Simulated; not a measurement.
# EuAgSeF: single-point calculation (part 1 of 2)

System: EuAgSeF (P4/nmm, 8 atoms in the cell).
Method: DFT PBE+U, scalar-relativistic, plane waves, PAW, Ueff = 6 eV on Eu f, spin-polarised.

The structure derives from an entry of the Crystallography Open Database. Figures and captions count atoms from 1; the log counts them from 0 in places.

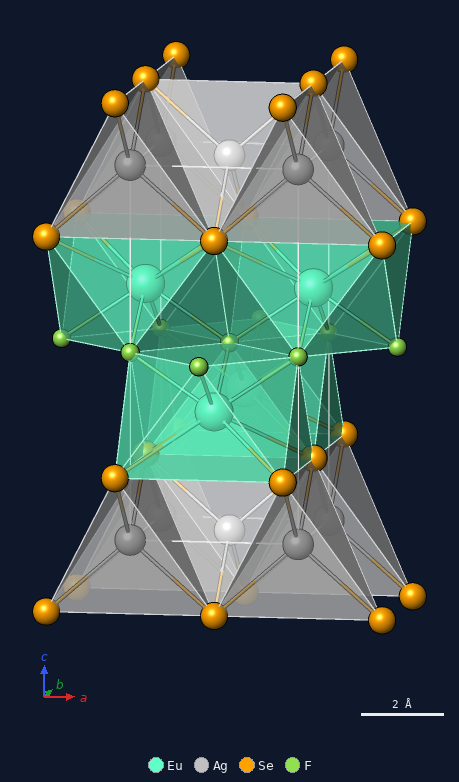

The structure as given in the input (polyhedral view of the cell of the calculation, seen at an oblique angle; polyhedra are completed across the faces of the cell). An atom can appear more than once, as a periodic image.

Results in brief:

| quantity | value |
| --- | --- |
| outcome | converged |
| space group (tolerance 0.01 Å) | P4/nmm (129) |
| electrons treated | 118 |
| free energy | −45278.7617 eV |
| Fermi energy | 11.580 eV |
| gap on the k-point mesh | 0.80 eV |
| net moment of the cell | 14.00 μB |
| integrated absolute moment | 14.19 μB |
| pressure | 1.56 GPa |
| largest force (length of the vector) | 0.183 eV/Å |
| hardware | 8 threads of Arm Neoverse V1, 24 GiB of memory available, shared host |
| wall time | 9.9 s (CPU time 67 s) |
| peak memory | 1.1 GiB |

Notes:

The electronic state found may not be the lowest one. DFT+U on an f shell has many self-consistent states, and spin–orbit coupling is left out here.

Input:
```yaml
crystal:
  lattice:
    - [4.16807126, 0.0, 0.0]
    - [0.0, 4.16807126, 0.0]
    - [0.0, 0.0, 9.24892492]
  atoms:
    - { symbol: Eu, position: [0.5, 0.0, 0.34758], spin: 7.0 }
    - { symbol: Eu, position: [0.0, 0.5, 0.65242], spin: 7.0 }
    - { symbol: Ag, position: [0.0, 0.0, 0.0] }
    - { symbol: Ag, position: [0.5, 0.5, 0.0] }
    - { symbol: Se, position: [0.0, 0.5, 0.1968] }
    - { symbol: Se, position: [0.5, 0.0, 0.8032] }
    - { symbol: F, position: [0.0, 0.0, 0.5] }
    - { symbol: F, position: [0.5, 0.5, 0.5] }
basis:
  ecutwfc: 420
kpoints:
  mp_grid: { grid: [4, 4, 2] }
hamiltonian:
  xc: pbe
  hubbard: { sites: [{ species: Eu, l: f, u_eff: 6.0 }] }
scf:
  occupations: { method: gaussian, width: 0.1 }
  lower_state_search: "off"
output:
  forces: true
  stress: true
  eigenvalues: true
  populations: true
  hubbard: { sites: [{ species: Eu, l: f }] }
magnetization:
  spin_polarized: true
```

Launch command:
```bash
dft run input.yaml --threads 8 --pin off --max-ram 14336MiB --backend cpu --events-out ev --progress --plain --runs-dir out
```

Output:
```
Eu: projections on atomic orbitals take those of the free atom [Kr 4d10] 4f7 5s2 5p6 5d0 6s2, of charge +0.00 (hamiltonian.pseudopotentials.projection_atoms); the dataset's partial waves leave at most 1.0e-3 of an orbital's norm unspanned inside its sphere
Ag: projections on atomic orbitals take those of the free atom [Ar 3d10] 4s2 4p6 4d10 5s1, of charge +0.00 (hamiltonian.pseudopotentials.projection_atoms); the dataset's partial waves leave at most 1.2e-5 of an orbital's norm unspanned inside its sphere
Se: projections on atomic orbitals take those of the free atom [Ar] 3d10 4s2 4p4, of charge +0.00 (hamiltonian.pseudopotentials.projection_atoms); the dataset's partial waves leave at most 2.3e-6 of an orbital's norm unspanned inside its sphere
F: projections on atomic orbitals take those of the free atom [He] 2s2 2p5, of charge +0.00 (hamiltonian.pseudopotentials.projection_atoms); the dataset's partial waves leave at most 1.6e-8 of an orbital's norm unspanned inside its sphere
Engine: dft, aarch64-unknown-linux-gnu
Pseudopotentials: kind: paw
Pseudopotential: Eu, paw, valence charge 17, recommended cutoff 420 eV (normal), Eu.paw
Pseudopotential: Ag, paw, valence charge 19, recommended cutoff 420 eV (normal), Ag.paw
Pseudopotential: Se, paw, valence charge 16, recommended cutoff 420 eV (normal), Se.paw
Pseudopotential: F, paw, valence charge 7, recommended cutoff 420 eV (normal), F.paw
Functional definition: PBE
  parameter kappa = 0.804
  parameter beta = 0.06672455060314922
  exchange = pbe_x(kappa = kappa, mu = beta*pi^2/3)
  correlation = pbe_c(beta = beta)
Crystal: 8 atoms, lattice volume = 160.680 Å³
Basis set: ecut = 420 eV, 3111 PW (Γ), exchange–correlation on 60×60×128 points (8 copies of the dense FFT grid, shifted against one another)
Bands: 80, of which v1, the nominal top of the filled ones, is band 59 counted from 1 (58 counted from 0)
Symmetry: 16 space group operations
Space group: P4/nmm (ITA 129), of the structure as read, at distance tolerance 5.4e-5 Å
Magnetic group: BNS 129.411 (UNI 1071), of the structure as read, at distance tolerance 5.4e-5 Å
k-points: 12 of 32
Non-local potential: Eu, projectors of the file, l = 0: 3, l = 1: 2, l = 2: 2, l = 3: 3
Non-local potential: Ag, projectors of the file, l = 0: 3, l = 1: 2, l = 2: 2, l = 3: 1
Non-local potential: Se, projectors of the file, l = 0: 2, l = 1: 2, l = 2: 3, l = 3: 1
Non-local potential: F, projectors of the file, l = 0: 2, l = 1: 2, l = 2: 1
PAW form: soft (Blöchl's): semilocal exchange-correlation on the pseudo side does not see the compensation charge
PAW one-centre angular grid: Eu, 590 points (default); XC on 64 Gauss nodes
PAW one-centre angular grid: Ag, 590 points (default); XC on 64 Gauss nodes
PAW one-centre angular grid: Se, 590 points (default); XC on 64 Gauss nodes
PAW one-centre angular grid: F, 110 points (default); XC on 64 Gauss nodes
Initial density: superposition of atomic densities (chi_scale 0.1, normalization cell, long waves kept whole (reshape's long-wave potential 6.12 eV rms))
Starting moments: Σ|m| = 14 μB on 2 of 8 sites
Initial wavefunctions: pseudopotential atomic-orbital guess
Functional: x = pbe(κ = 0.804, μ = 0.2195149727645171), c = pbe(β = 0.06672455060314922)
SCF iter   1: F=—  HF=-45403.674347 eV  |F-HF|=—  |Δ(HF+E_count)|=         —  Δρ=3.26e-1 (↑3.26e-1 ↓3.12e-1)  dr2=1.88e3  dr2_m=4.98e1  M=13.685 μB ∫|m|=14.168 μB  β_m=1.00  ethr=3.10e-3  ⟨swp⟩=11.5  Hψ=10233  notcnv=0  defer=1
preconditioner: auto → Kerker (q_TF=auto, 2.591 Å⁻¹)  [metal: Δε(μ)=0.013 eV  Ē_g=15.515 eV  σ=0.100 eV  W_gap=0.07  n_scr=54 (ndim 8)  ℏωp=25.9 eV  f_vac=0.000  D(μ)=4.87/eV (n_scr^D=38)]
spin=Collinear: Kerker preconditioning applied to the charge; magnetization (m = ρ↑ − ρ↓) channel mixes plain (no charge-response kernel on spin).
SCF iter   2: F=—  HF=-45304.935038 eV  |F-HF|=—  |Δ(HF+E_count)|=    9.87e1  Δρ=3.66e-1 (↑3.66e-1 ↓1.04e-1)  dr2=7.06e2  dr2_m=4.17e1  M=6.344 μB ∫|m|=6.861 μB  β_m=0.30  ethr=3.10e-3  ⟨swp⟩=4.7  Hψ=6100  notcnv=0  defer=262
SCF iter   3: F=—  HF=-45310.961988 eV  |F-HF|=—  |Δ(HF+E_count)|=    6.03e0  Δρ=1.98e-1 (↑1.98e-1 ↓1.01e-1)  dr2=1.93e2  dr2_m=4.23e0  M=12.116 μB ∫|m|=12.428 μB  β_m=1.00  ethr=3.10e-3  ⟨swp⟩=7.4  Hψ=5879  notcnv=0  defer=179
SCF iter   4: F=—  HF=-45294.764222 eV  |F-HF|=—  |Δ(HF+E_count)|=    1.62e1  Δρ=1.76e-1 (↑1.76e-1 ↓7.74e-2)  dr2=6.50e1  dr2_m=2.04e1  M=13.999 μB ∫|m|=14.088 μB  β_m=1.00  ethr=3.10e-3  ⟨swp⟩=5.1  Hψ=4294  notcnv=0  defer=252
SCF iter   5: F=—  HF=-45319.114391 eV  |F-HF|=—  |Δ(HF+E_count)|=    2.44e1  Δρ=5.77e-1 (↑5.77e-1 ↓8.01e-2)  dr2=9.60e2  dr2_m=1.14e2  M=3.744 μB ∫|m|=4.239 μB  β_m=0.30  ethr=3.10e-3  ⟨swp⟩=7.5  Hψ=6134  notcnv=0  defer=231
SCF iter   6: F=—  HF=-45275.484441 eV  |F-HF|=—  |Δ(HF+E_count)|=    4.36e1  Δρ=1.09e-1 (↑1.09e-1 ↓7.32e-2)  dr2=2.50e1  dr2_m=9.26e0  M=13.846 μB ∫|m|=14.061 μB  β_m=1.00  ethr=3.10e-3  ⟨swp⟩=6.8  Hψ=5170  notcnv=0  defer=223
SCF iter   7: F=—  HF=-45272.066441 eV  |F-HF|=—  |Δ(HF+E_count)|=    3.42e0  Δρ=4.82e-2 (↑4.82e-2 ↓1.70e-2)  dr2=8.95e0  dr2_m=8.16e-1  M=14.000 μB ∫|m|=14.257 μB  β_m=1.00  ethr=3.10e-3  ⟨swp⟩=5.8  Hψ=4274  notcnv=0  defer=227
SCF iter   8: F=—  HF=-45273.650494 eV  |F-HF|=—  |Δ(HF+E_count)|=    1.58e0  Δρ=1.75e-2 (↑1.75e-2 ↓1.54e-2)  dr2=2.65e0  dr2_m=1.50e-2  M=14.000 μB ∫|m|=14.224 μB  β_m=0.30  ethr=3.10e-3  ⟨swp⟩=7.5  Hψ=4733  notcnv=0  defer=260
Mixer restart at iter 8: flushing history
spin-set hold released at iteration 8 (site moments contracting): the magnetisation degrees of freedom join the quasi-Newton model from the next iteration; the mixer history was flushed
SCF iter   9: F=—  HF=-45276.344284 eV  |F-HF|=—  |Δ(HF+E_count)|=    2.69e0  Δρ=1.13e-2 (↑1.13e-2 ↓9.72e-3)  dr2=1.55e0  dr2_m=7.36e-3  M=14.000 μB ∫|m|=14.222 μB  β_m=0.65  ethr=2.25e-3  ⟨swp⟩=3.2  Hψ=3317  notcnv=0  defer=255
SCF iter  10: F=—  HF=-45278.967403 eV  |F-HF|=—  |Δ(HF+E_count)|=    2.62e0  Δρ=1.33e-2 (↑1.33e-2 ↓5.75e-3)  dr2=7.41e-1  dr2_m=6.84e-2  M=14.000 μB ∫|m|=14.179 μB  β_m=0.57  ethr=1.31e-3  ⟨swp⟩=5.7  Hψ=3906  notcnv=0  defer=266
SCF iter  11: F=—  HF=-45278.848126 eV  |F-HF|=—  |Δ(HF+E_count)|=   1.19e-1  Δρ=4.06e-3 (↑4.06e-3 ↓3.41e-3)  dr2=3.95e-1  dr2_m=4.38e-3  M=14.000 μB ∫|m|=14.194 μB  β_m=0.78  ethr=6.28e-4  ⟨swp⟩=3.3  Hψ=3027  notcnv=0  defer=258
SCF iter  12: F=—  HF=-45278.799941 eV  |F-HF|=—  |Δ(HF+E_count)|=   4.82e-2  Δρ=2.96e-3 (↑2.96e-3 ↓2.37e-3)  dr2=1.63e-1  dr2_m=6.11e-4  M=14.000 μB ∫|m|=14.186 μB  β_m=0.74  ethr=3.35e-4  ⟨swp⟩=4.1  Hψ=3319  notcnv=0  defer=258
SCF iter  13: F=—  HF=-45278.777360 eV  |F-HF|=—  |Δ(HF+E_count)|=   2.26e-2  Δρ=1.97e-3 (↑1.97e-3 ↓1.41e-3)  dr2=7.33e-2  dr2_m=1.07e-3  M=14.000 μB ∫|m|=14.192 μB  β_m=0.83  ethr=1.38e-4  ⟨swp⟩=2.8  Hψ=3511  notcnv=0  defer=258
SCF iter  14: F=—  HF=-45278.766659 eV  |F-HF|=—  |Δ(HF+E_count)|=   1.07e-2  Δρ=6.30e-4 (↑6.30e-4 ↓4.91e-4)  dr2=2.09e-2  dr2_m=9.12e-5  M=14.000 μB ∫|m|=14.191 μB  β_m=0.85  ethr=6.21e-5  ⟨swp⟩=2.7  Hψ=2232  notcnv=0  defer=258
SCF iter  15: F=—  HF=-45278.762061 eV  |F-HF|=—  |Δ(HF+E_count)|=   4.60e-3  Δρ=4.08e-4 (↑4.08e-4 ↓2.69e-4)  dr2=2.68e-3  dr2_m=4.03e-5  M=14.000 μB ∫|m|=14.193 μB  β_m=0.93  ethr=1.77e-5  ⟨swp⟩=3.1  Hψ=2767  notcnv=0  defer=258
SCF iter  16: F=—  HF=-45278.761745 eV  |F-HF|=—  |Δ(HF+E_count)|=   3.16e-4  Δρ=1.31e-4 (↑1.31e-4 ↓1.31e-4)  dr2=3.37e-4  dr2_m=5.75e-7  M=14.000 μB ∫|m|=14.195 μB  β_m=0.96  ethr=2.27e-6  ⟨swp⟩=2.2  Hψ=2090  notcnv=0  defer=258
SCF iter  17: F=—  HF=-45278.761709 eV  |F-HF|=—  |Δ(HF+E_count)|=   3.55e-5  Δρ=8.87e-5 (↑8.87e-5 ↓8.46e-5)  dr2=5.22e-5  dr2_m=1.35e-7  M=14.000 μB ∫|m|=14.195 μB  β_m=0.84  ethr=2.86e-7  ⟨swp⟩=2.0  Hψ=3025  notcnv=0  defer=258
SCF iter  18: F=—  HF=-45278.761695 eV  |F-HF|=—  |Δ(HF+E_count)|=   1.43e-5  Δρ=3.03e-5 (↑3.03e-5 ↓2.93e-5)  dr2=7.15e-6  dr2_m=5.60e-8  M=14.000 μB ∫|m|=14.196 μB  β_m=0.92  ethr=4.42e-8  ⟨swp⟩=2.0  Hψ=3084  notcnv=0  defer=258
SCF iter  19: F=—  HF=-45278.761698 eV  |F-HF|=—  |Δ(HF+E_count)|=   3.00e-6  Δρ=8.62e-6 (↑8.62e-6 ↓7.94e-6)  dr2=5.83e-7  dr2_m=1.85e-9  M=14.000 μB ∫|m|=14.196 μB  β_m=0.92  ethr=6.06e-9  ⟨swp⟩=2.0  Hψ=2909  notcnv=0  defer=258
SCF iter  20: F=—  HF=-45278.761698 eV  |F-HF|=—  |Δ(HF+E_count)|=   3.54e-7  Δρ=5.66e-6 (↑5.57e-6 ↓5.66e-6)  dr2=1.66e-7  dr2_m=7.80e-10  M=14.000 μB ∫|m|=14.196 μB  β_m=0.76  ethr=4.94e-10  ⟨swp⟩=2.6  Hψ=3072  notcnv=0  defer=258
SCF iter  21: F=-45278.761698 eV  HF=-45278.761698 eV  |F-HF|=1.20e-8  |Δ(HF+E_count)|=   6.85e-8  Δρ=2.15e-6 (↑2.15e-6 ↓1.82e-6)  dr2=2.68e-8  dr2_m=3.37e-10  M=14.000 μB ∫|m|=14.196 μB  ethr=8.47e-11  ⟨swp⟩=16.1  Hψ=13296  notcnv=0
SCF 1 converged in 21 iterations: F = -45278.761698 eV  dr2 = 2.68e-8
  greatest PAW one-centre occupation: 1.000 electrons in one spin orbital (limit 2), on the Ag atom at site 3 (counted from 0), in its partial waves of l = 0
```

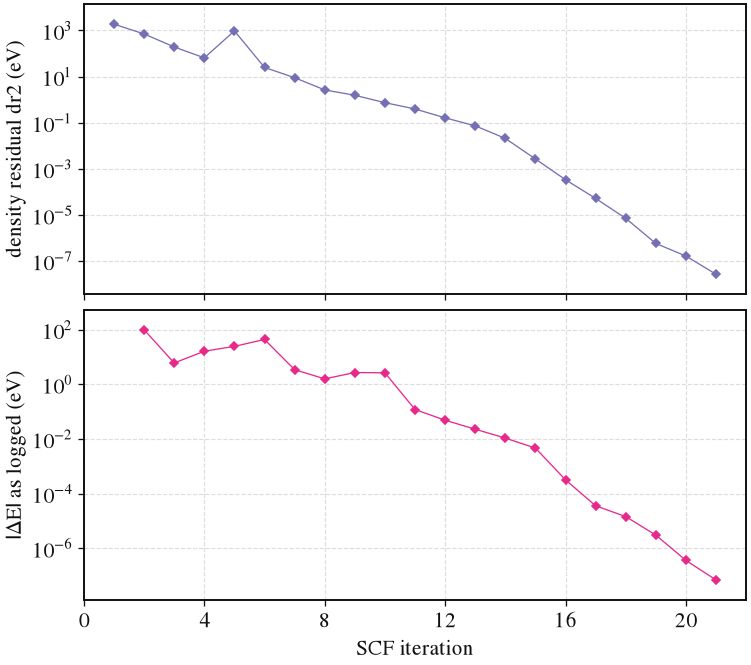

Convergence of the self-consistent field: density residual dr2 and size of the energy change against the SCF iteration. The residual comes down, with one marked jump up, by a factor of about 15, at step 5.

```
SCF converged after 21 iterations
Magnetization: 14.0000 μB (66.0000 up, 52.0000 down)
Absolute magnetization: 14.1930 μB (∫|ρ↑−ρ↓|, with the PAW one-centre terms)
Spin contamination: 0.0137 ħ² per cell (⟨S²⟩ above its minimum at these occupations)
Per-site moments (μB) at R_I (Å): [(6.756360512015523, 1.0378714928357062), (6.756360512015526, 1.0378714928357062), (-0.0034920508569695427, 1.1413876048695881), (-0.0034920508569698276, 1.1413876048695881), (-0.022460273485950918, 1.1413876048695881), (-0.02246027348595132, 1.1413876048695881), (-0.00863312479949272, 1.0378714928357062), (-0.008633124799492811, 1.0378714928357062)]
Free energy (F): -45278.761698 eV
Harris-Foulkes:  -45278.761698 eV  (|F-HF|=1.20e-8)
Internal energy: -45278.761698 eV  (E = F + TS)
E sigma→0 (E₀):  -45278.761698 eV
Fermi energy:    11.580144 eV
```
